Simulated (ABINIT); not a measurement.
Two runs on InP (F-43m).

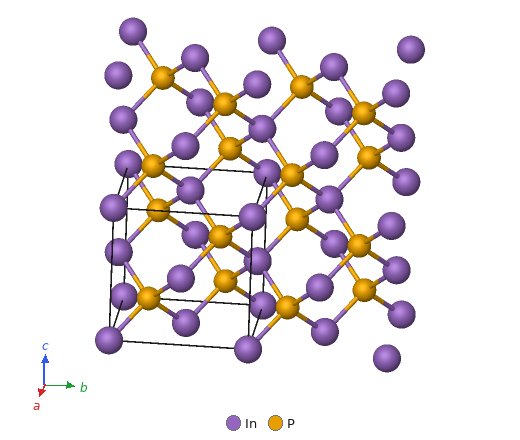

The structure (indium purple, phosphorus orange). Bonds to atoms that aren't drawn are left out. 1×2×2 conventional cells are drawn. Some periodic images of atoms are drawn too.

```xyz
2
Lattice="0.0000 2.9343 2.9343 2.9343 0.0000 2.9343 2.9343 2.9343 0.0000" Properties=species:S:1:pos:R:3 pbc="T T T"
In    0.0000    0.0000    0.0000
P     1.4672    1.4672    1.4672
```

The cell and positions come from the Crystallography Open Database and are kept as given unless a step says otherwise.

The first (ABINIT, G0W0 on PBE, norm-conserving files, 4×4×4 mesh, 145 bands, screening to 163.3 eV, Godby-Needs plasmon pole) moved the gap on the mesh from 0.69 eV to 1.35 eV.

**Question.** What gap does the second give (ABINIT, evGW0 on PBE, norm-conserving files, 4×4×4 mesh, 145 bands, screening to 163.3 eV, Godby-Needs plasmon pole, carried to self-consistency)?

1.43 eV, that is +0.09 eV from the first. Updating the levels in G widens the gap a little.

The 4×4×4 mesh is coarse for this cell, which bears on the long-range parts of exchange and screening.

The RPA ε∞ on this mesh reaches over 25; with a narrow direct gap a coarse mesh can overstate it, and the correction is then too small.

Measured cost of this study's runs, whether or not they are used above (ABINIT, PBE, InP, 2 atoms, cutoff 33 Ha), all on 8 MPI ranks of Arm Neoverse V1, shared host:

| run | k-mesh | bands | screening cutoff | frequencies | runs | wall time |
| --- | --- | --- | --- | --- | --- | --- |
| SCF | 6×6×6 | – | – | – | 1 | 8.6 s |
| states at fixed density | 4×4×4 | 153 | – | – | 1 | 31 s |
| screening | 4×4×4 | 145 | 6 Ha | plasmon pole | 1 | 29 s |
| G0W0 self-energy | 4×4×4 | 145 | 6 Ha | plasmon pole | 1 | 6.6 s |
| evGW0 self-energy, one cycle | 4×4×4 | 145 | 6 Ha | plasmon pole | 4 | 2.3 to 2.4 min each |

Each time is that of one step. Some steps read the files of earlier runs, which need not all be listed here.

[Paths, hosts, dates, memory and timing lines, banners, echoed tables and standing remarks are left out of the program output.]

[Logs are printed without paths, hosts, clocks, repeated set-up lines and the standing remarks that a program may print on its own settings, such as how far it seeks lower states.]

[Runs of the session that timed out or met a known fault of the program may be left out.]

[Hosts, paths, dates, database ids (printed as entryN), source tags and the programs' standing remarks are cut or masked in the printed files.]

[G0W0 gaps are taken among the corrected bands and points alone; a level outside them can change the order at an edge.]

[Where the unnamed code stands beside ABINIT at settings called matched, ABINIT's density can come from a denser mesh and the files from another edition; pairs whose starting gaps differed by over 0.03 eV were left out, so agreement reads better than it is.]
